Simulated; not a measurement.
## Al2O3 (Corundum, R-3c): pressure against volume, fitted and tested on a withheld row

System: Al2O3 (Corundum, R-3c), 6 O and 4 Al in the cell. From the study “Al2O3 (Corundum, R-3c): zone-centre modes under pressure”.

Method: DFT LDA, scalar-relativistic, plane waves, PAW; PAW set soft_1. Settings shared by all rows: cutoff 420 eV, 6×6×6 k-mesh. The PAW files were made for PBE; the program adapts parts of them to the functional of the run, but their partial waves stay those of PBE, an approximation that was not tested in this session. Only the zone centre was solved, so an instability at another wavevector cannot show here.

Each row is one cell with its response, relaxed at fixed volume as far as symmetry leaves anything free; energies are extrapolated to zero smearing, and E0 is that at rest; the axis is the Cartesian z axis of the cell; shape and atoms are relaxed in each cell where symmetry leaves them free.

Computed values, one withheld:

| volume (Å³/atom) | pressure (GPa) |
| --- | --- |
| 7.4884 | 33.39 |
| 7.6548 | 25.30 |
| 7.8212 | 17.99 |
| 7.9876 | 11.39 |
| 8.154 | 5.41 |
| 8.2372 | 2.63 |
| 8.3204 | -0.01 |
| 8.4868 | -4.90 |
| 8.6532 | ? |
| 8.8197 | -13.35 |

Q: Fit the rows given and predict the pressure at volume = 8.6532 Å³/atom.

**Law.** The bulk modulus is B = −dP/d ln V, and it changes with volume, so the pressure is fitted as a parabola in u = ln(V/8.2372). In symbols, P = c0 + c1 u + c2 u², with pressure in GPa.

**Fit.** Least squares on 9 rows gives c0 = 2.6042, c1 = -270.05 and c2 = 547.202.

| volume (Å³/atom) | u | computed | fit | computed − fit |
| --- | --- | --- | --- | --- |
| 7.4884 | -0.095305 | 33.39 | 33.312 | 0.078 |
| 7.6548 | -0.073328 | 25.30 | 25.349 | -0.049 |
| 7.8212 | -0.051822 | 17.99 | 18.068 | -0.078 |
| 7.9876 | -0.03077 | 11.39 | 11.432 | -0.042 |
| 8.154 | -0.010152 | 5.41 | 5.402 | 0.008 |
| 8.2372 | 0 | 2.63 | 2.604 | 0.026 |
| 8.3204 | 0.01005 | -0.01 | -0.054 | 0.044 |
| 8.4868 | 0.029852 | -4.90 | -4.970 | 0.070 |
| 8.8197 | 0.068327 | -13.35 | -13.293 | -0.057 |

At V = 8.2372, where u = 0, the slope gives B = −dP/d ln V = 270 GPa. The fit crosses zero pressure at u = 0.00984, V = 8.319 Å³/atom.

**Prediction.** At volume = 8.6532 Å³/atom, u = 0.049269, so the law predicts -9.373 GPa. The computed value is -9.34 GPa, 0.033 above the prediction (0.3 % of it). The row lies between fitted rows, so this is an interpolation. The miss is smaller than the rms residual of the fit, 0.055.

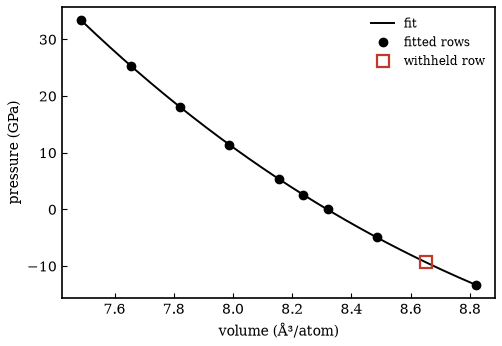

The rows, the fitted law and the withheld row.

Wall times in the study that this comes from, which may hold more runs than are used here (LDA, Al2O3, 10 atoms, k-mesh 6×6×6, cutoff 420 eV), all on 8 threads of Arm Neoverse N1, shared host:

| run | runs | wall time |
| --- | --- | --- |
| cell relaxation | 11 | 3.4 to 12 s each |
| DFPT phonons | 10 | 71 to 79 s each |

[Hosts, paths, dates, database ids (printed as entryN), source tags and the programs' standing remarks are cut or masked in the printed files.]
